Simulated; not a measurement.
# AlSiH (singlet): the correlation ladder at distance Si1–Al2 = 2.158 Å, cc-pVTZ

Aim: climb from Hartree-Fock through coupled cluster for AlSiH (singlet) at one geometry and basis, and see what each rung misses.

Program: an electronic-structure code, Gaussian basis. Level of theory: cc-pVTZ, core rule «outside noble gas», up to 10 orbitals frozen. These are calculated values, not measurements.

The runs, in order: UHF; CCSD(T) on RHF; CCSD(T) on UHF; BCCD(T) on RHF; CISD; CCSDT(Q) on RHF.

22 further runs of the same task are left out: 4 for a known fault of the program, 1 for a mislabelled method, 12 that didn't finish, 5 set aside as unsound or not needed.

### 1 The system

The geometry derives from a PBE0/def2-TZVP stationary point (not a proven minimum). One bond is set to the value named and the two fragments are kept rigid.

3 atoms, charge 0, spin multiplicity 1.

Atoms are counted from 1 here; the program's logs count them from 0.

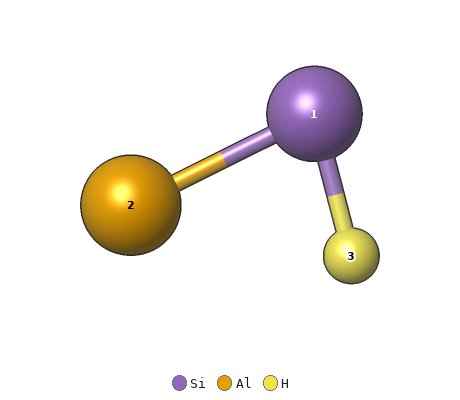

The geometry (silicon purple, aluminium amber, hydrogen yellow); atoms are numbered from 1 in the order of the file.

In the tables R marks a restricted determinant and U an unrestricted one; energies count from the table's Hartree-Fock row.

### 2 UHF

in.yaml

```yaml
crystal:
  periodic: [false, false, false]
  atoms:
    - {symbol: Si, position_ang: [0.000000, -0.058872, 1.042757]}
    - {symbol: Al, position_ang: [0.000000, 0.006659, -1.114248]}
    - {symbol: H, position_ang: [0.000000, 1.462151, 0.771646]}
basis:
  gaussian: {orbitals: cc-pVTZ}
magnetization: {spin_polarized: true, initial_magnetization: 0}
hamiltonian: {xc: hf}
output: {orbitals: {seedname: orbitals}}
```

Run with:

```bash
$ dft run in.yaml --threads 1 --pin off --events-out ev --progress --plain --max-ram 2393MiB
```

The program printed:

```text
Functional definition: HF
  name "HF"
  cite "Fock, Z. Phys. 61, 126 (1930) doi:10.1007/BF01340294"
  parent pbe
  exchange = exact_x
  correlation = 0
757 factors; their error is unknown
mean field evaluation 1: about -14456.3879 eV, gradient 8.3e0 eV
mean field evaluation 2: about -14456.9908 eV, gradient 5.7e0 eV
mean field evaluation 4: about -14457.2958 eV, gradient 3.4e-1 eV
mean field evaluation 8: about -14457.5887 eV, gradient 1.8e-1 eV
mean field evaluation 16: about -14457.6881 eV, gradient 7.8e-1 eV
mean field evaluation 32: about -14457.8800 eV, gradient 1.5e0 eV
mean field evaluation 64: about -14458.6459 eV, gradient 3.2e0 eV
mean field evaluation 96: about -14452.2110 eV, gradient 1.1e1 eV
mean field evaluation 128: about -14458.8763 eV, gradient 7.5e-1 eV
mean field evaluation 160: about -14457.2994 eV, gradient 4.3e-2 eV
mean field -14458.90983549 eV, -531.3551358533 hartree, gradient 3.6e-6 eV, S^2 1.240899; 8 other end points of the search recorded, 0 dependent functions left out
reference -14458.90983549 eV, -531.3551358533 hartree; 14, 14 occupied and 68, 68 virtual orbitals, 757 factors
Total energy: -14458.90983549 eV, -531.3551358533 hartree
```

Run time: 2.8 s. Hardware: 1 thread of AMD EPYC 9R45, shared host.

From the report: ⟨S²⟩ of the determinant 1.241 (pure singlet: 0.00). The determinant is far from a pure spin state, so its energy mixes those of several spin states (harmless only where they are near-degenerate, as at dissociation).

The unrestricted solution breaks the spin symmetry, so the restricted determinant is unstable here.

### 3 CCSD(T) on RHF

in.yaml, as its differences from that of step 2:

```diff
@@ -8,4 +8,3 @@
   gaussian: {orbitals: cc-pVTZ}
-magnetization: {spin_polarized: true, initial_magnetization: 0}
-hamiltonian: {xc: hf}
-output: {orbitals: {seedname: orbitals}}
+magnetization: {spin_polarized: false}
+correlation: {method: ccsd_t, electrons: outside_noble_gas}
```

Launched as before.

The program printed:

```text
Functional definition: HF
  name "HF"
  cite "Fock, Z. Phys. 61, 126 (1930) doi:10.1007/BF01340294"
  parent pbe
  exchange = exact_x
  correlation = 0
502 factors; integrals over basis functions are off by at most 9.6e-4 eV
mean field evaluation 1: about -14456.6726 eV, gradient 1.2e1 eV
mean field evaluation 2: about -14456.6779 eV, gradient 1.2e1 eV
mean field evaluation 4: about -14457.5665 eV, gradient 1.4e0 eV
mean field evaluation 8: about -14457.5893 eV, gradient 1.0e-3 eV
mean field evaluation 16: about -14457.6459 eV, gradient 2.2e0 eV
mean field evaluation 32: about -14457.5893 eV, gradient 3.0e-2 eV
mean field evaluation 64: about -14431.6136 eV, gradient 2.6e1 eV
mean field evaluation 96: about -14457.4458 eV, gradient 5.1e0 eV
mean field evaluation 128: about -14437.3572 eV, gradient 1.7e1 eV
mean field evaluation 160: about -14457.6768 eV, gradient 9.3e-4 eV
mean field evaluation 192: about -14435.8128 eV, gradient 1.0e1 eV
mean field evaluation 224: about -14452.1714 eV, gradient 3.4e-2 eV
mean field -14457.67678432 eV, -531.3098220584 hartree, gradient 3.5e-6 eV, S^2 0.000000; 11 other end points of the search recorded, 0 dependent functions left out; unrestricted orbitals would lower it
mean field evaluation 256: about -14458.8185 eV, gradient 1.2e0 eV
mean field evaluation 288: about -14457.5893 eV, gradient 3.0e-4 eV
mean field evaluation 320: about -14458.8558 eV, gradient 1.2e0 eV
mean field evaluation 352: about -14457.8602 eV, gradient 1.0e0 eV
mean field evaluation 384: about -14458.9088 eV, gradient 1.8e-1 eV
mean field evaluation 416: about -14458.8984 eV, gradient 1.2e-1 eV
mean field evaluation 448: about -14457.6745 eV, gradient 7.8e-2 eV
determinant -14457.67678432 eV, -531.3098220584 hartree, with singles and doubles -14463.32257424 eV, -531.5173010111 hartree
determinant -14457.58929200 eV, -531.3066067751 hartree, with singles and doubles -14463.44791101 eV, -531.5219070526 hartree
determinant -14457.46649172 eV, -531.3020939480 hartree, with singles and doubles -14462.81084807 eV, -531.4984954214 hartree
determinant -14457.67678432 eV, -531.3098220584 hartree, with singles and doubles -14463.33522831 eV, -531.5177660396 hartree
determinant -14457.58929200 eV, -531.3066067751 hartree, with singles and doubles -14463.33109435 eV, -531.5176141193 hartree
unrestricted determinant -14458.91027586 eV, -531.3551520366 hartree, S^2 1.2409
10 core orbitals not correlated: weight in the atoms' cores, before any rotation towards them, 1.000 or more for the frozen orbitals, at most 0.000 for the correlated occupied ones
reference -14457.58929200 eV, -531.3066067751 hartree; 4, 4 occupied and 68, 68 virtual orbitals, 502 factors
second order -5.03580098 eV of doubles, -0.00000000 eV of singles
cycle   1  -5.74180109 eV  change    1.3e-6 eV  update   2.1e-6
perturbative correction -0.41481579 eV, -0.0152441993 hartree
Total energy: -14463.74590888 eV, -531.5328582723 hartree
```

It took 7 s on 1 thread of AMD EPYC 9R45, shared host.

From the report: correlation -6.1566 eV; T1 0.031; largest double amplitude 0.14.

### 4 CCSD(T) on UHF

in.yaml, as its differences from that of step 3:

```diff
@@ -8,3 +8,3 @@
   gaussian: {orbitals: cc-pVTZ}
-magnetization: {spin_polarized: false}
+magnetization: {spin_polarized: true, initial_magnetization: 0}
 correlation: {method: ccsd_t, electrons: outside_noble_gas}
```

Same command.

The program printed:

```text
Functional definition: HF
  name "HF"
  cite "Fock, Z. Phys. 61, 126 (1930) doi:10.1007/BF01340294"
  parent pbe
  exchange = exact_x
  correlation = 0
502 factors; integrals over basis functions are off by at most 9.6e-4 eV
mean field evaluation 1: about -14456.6726 eV, gradient 8.3e0 eV
mean field evaluation 2: about -14456.6779 eV, gradient 8.3e0 eV
mean field evaluation 4: about -14457.5665 eV, gradient 9.7e-1 eV
mean field evaluation 8: about -14457.5893 eV, gradient 1.8e-3 eV
mean field evaluation 16: about -14457.6056 eV, gradient 3.1e-1 eV
mean field evaluation 32: about -14458.0152 eV, gradient 2.1e-2 eV
mean field evaluation 64: about -14458.0152 eV, gradient 2.6e-3 eV
mean field evaluation 96: about -14458.0350 eV, gradient 6.4e0 eV
mean field evaluation 128: about -14458.8567 eV, gradient 4.9e-4 eV
mean field evaluation 160: about -14458.5276 eV, gradient 1.9e0 eV
mean field evaluation 192: about -14458.8567 eV, gradient 2.8e-2 eV
mean field evaluation 224: about -14458.9093 eV, gradient 1.2e-1 eV
mean field evaluation 256: about -14457.5263 eV, gradient 1.9e0 eV
mean field evaluation 288: about -14456.2179 eV, gradient 3.0e-1 eV
mean field evaluation 320: about -14456.2095 eV, gradient 5.0e-1 eV
mean field evaluation 352: about -14458.8551 eV, gradient 1.9e-1 eV
mean field evaluation 384: about -14456.4298 eV, gradient 1.0e0 eV
mean field evaluation 416: about -14455.8082 eV, gradient 5.5e0 eV
mean field evaluation 448: about -14458.8566 eV, gradient 2.8e-2 eV
mean field evaluation 480: about -14455.8628 eV, gradient 3.9e-1 eV
mean field evaluation 512: about -14455.7266 eV, gradient 8.4e-2 eV
mean field evaluation 544: about -14455.8442 eV, gradient 3.8e-2 eV
mean field evaluation 576: about -14458.8567 eV, gradient 2.0e-2 eV
mean field evaluation 608: about -14457.4652 eV, gradient 1.7e-1 eV
mean field evaluation 640: about -14457.4665 eV, gradient 1.2e-2 eV
mean field evaluation 672: about -14457.5903 eV, gradient 4.1e-3 eV
mean field evaluation 704: about -14456.9734 eV, gradient 1.8e-4 eV
mean field evaluation 736: about -14456.1887 eV, gradient 5.8e-1 eV
mean field evaluation 768: about -14457.8813 eV, gradient 2.2e0 eV
mean field evaluation 800: about -14456.9734 eV, gradient 1.8e-4 eV
mean field -14458.91027586 eV, -531.3551520367 hartree, gradient 6.0e-6 eV, S^2 1.240899; 24 other end points of the search recorded, 0 dependent functions left out
determinant -14458.91027586 eV, -531.3551520367 hartree, with singles and doubles -14463.66714322 eV, -531.5299636875 hartree
determinant -14458.85669465 eV, -531.3531829633 hartree, with singles and doubles -14463.70855132 eV, -531.5314854071 hartree
determinant -14458.01523173 eV, -531.3222597712 hartree, with singles and doubles -14463.21853970 eV, -531.5134778122 hartree
determinant -14457.79725816 eV, -531.3142493903 hartree, with singles and doubles -14463.29101750 eV, -531.5161413224 hartree
determinant -14457.67678432 eV, -531.3098220584 hartree, with singles and doubles -14463.32367016 eV, -531.5173412855 hartree
determinant -14456.97337001 eV, -531.2839720592 hartree, with singles and doubles -14461.41265380 eV, -531.4471127295 hartree
determinant -14455.86530899 eV, -531.2432515679 hartree, with singles and doubles -14460.80419586 eV, -531.4247523128 hartree
determinant -14455.84419577 eV, -531.2424756715 hartree, with singles and doubles -14460.62388031 eV, -531.4181258386 hartree
determinant -14455.73280989 eV, -531.2383823158 hartree, with singles and doubles -14460.87984995 eV, -531.4275325491 hartree
determinant -14458.91027586 eV, -531.3551520367 hartree, with singles and doubles -14463.59756514 eV, -531.5274067405 hartree
determinant -14458.85669465 eV, -531.3531829633 hartree, with singles and doubles -14463.62113137 eV, -531.5282727833 hartree
determinant -14458.01523173 eV, -531.3222597712 hartree, with singles and doubles -14463.23230191 eV, -531.5139835641 hartree
determinant -14457.79725816 eV, -531.3142493903 hartree, with singles and doubles -14463.29594588 eV, -531.5163224369 hartree
determinant -14457.67678432 eV, -531.3098220584 hartree, with singles and doubles -14463.33522583 eV, -531.5177659484 hartree
10 core orbitals not correlated: weight in the atoms' cores, before any rotation towards them, 1.000 or more for the frozen orbitals, at most 0.000 for the correlated occupied ones
reference -14458.85669465 eV, -531.3531829633 hartree; 4, 4 occupied and 68, 68 virtual orbitals, 502 factors
second order -3.87926788 eV of doubles, -0.00000000 eV of singles
cycle   1  -4.76443596 eV  change    7.7e-7 eV  update   2.8e-6
perturbative correction -0.26311017 eV, -0.0096691204 hartree
WARN: the results are in doubt because among natural orbitals full CI differs from the method by +0.342 eV
Total energy: -14463.88424077 eV, -531.5379418756 hartree
In doubt: among natural orbitals full CI differs from the method by +0.342 eV
```

Wall time 25 s (1 thread of AMD EPYC 9R45, shared host); peak memory 0.32 GiB.

From the report: ⟨S²⟩ of the determinant 1.085 (pure singlet: 0.00); correlation -5.0275 eV; T1 0.027; largest double amplitude 0.08. The determinant is far from a pure spin state, so its energy mixes those of several spin states (harmless only where they are near-degenerate, as at dissociation). Mind the lines of doubt at the end of the log.

### 5 BCCD(T) on RHF

in.yaml, as its differences from that of step 4:

```diff
@@ -8,3 +8,3 @@
   gaussian: {orbitals: cc-pVTZ}
-magnetization: {spin_polarized: true, initial_magnetization: 0}
-correlation: {method: ccsd_t, electrons: outside_noble_gas}
+magnetization: {spin_polarized: false}
+correlation: {method: bccd_t, electrons: outside_noble_gas}
```

Launched as before.

The program printed:

```text
Functional definition: HF
  name "HF"
  cite "Fock, Z. Phys. 61, 126 (1930) doi:10.1007/BF01340294"
  parent pbe
  exchange = exact_x
  correlation = 0
502 factors; integrals over basis functions are off by at most 9.6e-4 eV
mean field evaluation 1: about -14456.6726 eV, gradient 1.2e1 eV
mean field evaluation 2: about -14456.6779 eV, gradient 1.2e1 eV
mean field evaluation 4: about -14457.5665 eV, gradient 1.4e0 eV
mean field evaluation 8: about -14457.5893 eV, gradient 1.0e-3 eV
mean field evaluation 16: about -14457.6459 eV, gradient 2.2e0 eV
mean field evaluation 32: about -14457.5893 eV, gradient 3.0e-2 eV
mean field evaluation 64: about -14431.6136 eV, gradient 2.6e1 eV
mean field evaluation 96: about -14457.4458 eV, gradient 5.1e0 eV
mean field evaluation 128: about -14437.3572 eV, gradient 1.7e1 eV
mean field evaluation 160: about -14457.6768 eV, gradient 9.3e-4 eV
mean field evaluation 192: about -14435.8128 eV, gradient 1.0e1 eV
mean field evaluation 224: about -14452.1714 eV, gradient 3.4e-2 eV
mean field -14457.67678432 eV, -531.3098220584 hartree, gradient 3.5e-6 eV, S^2 0.000000; 11 other end points of the search recorded, 0 dependent functions left out; unrestricted orbitals would lower it
mean field evaluation 256: about -14458.8185 eV, gradient 1.2e0 eV
mean field evaluation 288: about -14457.5893 eV, gradient 3.0e-4 eV
mean field evaluation 320: about -14458.8558 eV, gradient 1.2e0 eV
mean field evaluation 352: about -14457.8602 eV, gradient 1.0e0 eV
mean field evaluation 384: about -14458.9088 eV, gradient 1.8e-1 eV
mean field evaluation 416: about -14458.8984 eV, gradient 1.2e-1 eV
mean field evaluation 448: about -14457.6745 eV, gradient 7.8e-2 eV
determinant -14457.67678432 eV, -531.3098220584 hartree, with singles and doubles -14463.32257424 eV, -531.5173010111 hartree
determinant -14457.58929200 eV, -531.3066067751 hartree, with singles and doubles -14463.44791101 eV, -531.5219070526 hartree
determinant -14457.46649172 eV, -531.3020939480 hartree, with singles and doubles -14462.81084807 eV, -531.4984954214 hartree
determinant -14457.67678432 eV, -531.3098220584 hartree, with singles and doubles -14463.33522831 eV, -531.5177660396 hartree
determinant -14457.58929200 eV, -531.3066067751 hartree, with singles and doubles -14463.33109435 eV, -531.5176141193 hartree
unrestricted determinant -14458.91027586 eV, -531.3551520366 hartree, S^2 1.2409
10 core orbitals not correlated: weight in the atoms' cores, before any rotation towards them, 1.000 or more for the frozen orbitals, at most 0.000 for the correlated occupied ones
reference -14457.58929200 eV, -531.3066067751 hartree; 4, 4 occupied and 68, 68 virtual orbitals, 502 factors
second order -5.03580098 eV of doubles, -0.00000000 eV of singles
cycle   1  -5.70849576 eV  change    3.3e-2 eV  update   1.1e-2
cycle   2  -5.71525939 eV  change   -6.8e-3 eV  update   2.9e-3
cycle   3  -5.71311217 eV  change    2.1e-3 eV  update   1.2e-3
cycle   4  -5.71217445 eV  change    9.4e-4 eV  update   7.4e-4
cycle   5  -5.71192273 eV  change    2.5e-4 eV  update   4.7e-4
cycle   6  -5.71183114 eV  change    9.2e-5 eV  update   2.3e-4
cycle   7  -5.71183266 eV  change   -1.5e-6 eV  update   8.0e-5
cycle   8  -5.71181453 eV  change    1.8e-5 eV  update   3.4e-5
cycle   9  -5.71181408 eV  change    4.5e-7 eV  update   1.8e-5
cycle  10  -5.71180487 eV  change    9.2e-6 eV  update   7.9e-6
cycle  11  -5.71180218 eV  change    2.7e-6 eV  update   3.6e-6
perturbative correction -0.44409592 eV, -0.0163202240 hartree
Total energy: -14463.74519010 eV, -531.5328318576 hartree
```

It took 5.5 s on 1 thread of AMD EPYC 9R45, shared host.

From the report: correlation -6.1559 eV; largest double amplitude 0.14.

### 6 CISD

in.yaml, as its differences from that of step 5:

```diff
@@ -8,3 +8,2 @@
   gaussian: {orbitals: cc-pVTZ}
-magnetization: {spin_polarized: false}
-correlation: {method: bccd_t, electrons: outside_noble_gas}
+correlation: {active_space: {ras: {orbitals: [4, 0, 68], electrons: 8, max_holes: 2, max_particles: 2}, fixed_orbitals: true}}
```

The command is unchanged.

The program printed:

```text
Functional definition: HF
  name "HF"
  cite "Fock, Z. Phys. 61, 126 (1930) doi:10.1007/BF01340294"
  parent pbe
  exchange = exact_x
  correlation = 0
502 factors; integrals over basis functions are off by at most 9.6e-4 eV
mean field evaluation 1: about -14456.6726 eV, gradient 1.2e1 eV
mean field evaluation 2: about -14456.6779 eV, gradient 1.2e1 eV
mean field evaluation 4: about -14457.5665 eV, gradient 1.4e0 eV
mean field evaluation 8: about -14457.5893 eV, gradient 1.0e-3 eV
mean field evaluation 16: about -14457.6459 eV, gradient 2.2e0 eV
mean field evaluation 32: about -14457.5893 eV, gradient 1.8e-6 eV
mean field evaluation 64: about -14457.4665 eV, gradient 1.3e-5 eV
mean field evaluation 96: about -14457.6778 eV, gradient 2.3e-1 eV
mean field -14457.67678432 eV, -531.3098220584 hartree, gradient 3.5e-6 eV, S^2 0.000000; 10 other end points of the search recorded, 0 dependent functions left out
reference -14457.67678432 eV, -531.3098220584 hartree; 14, 14 occupied and 68, 68 virtual orbitals, 502 factors
state -14462.66375029 eV, -531.4930896775 hartree
Total energy: -14462.66375029 eV, -531.4930896775 hartree
```

Wall time 3.6 s (1 thread of AMD EPYC 9R45, shared host); peak memory 0.32 GiB.

From the report: 101,865 determinants.

(Continued in part 2 of 2.)
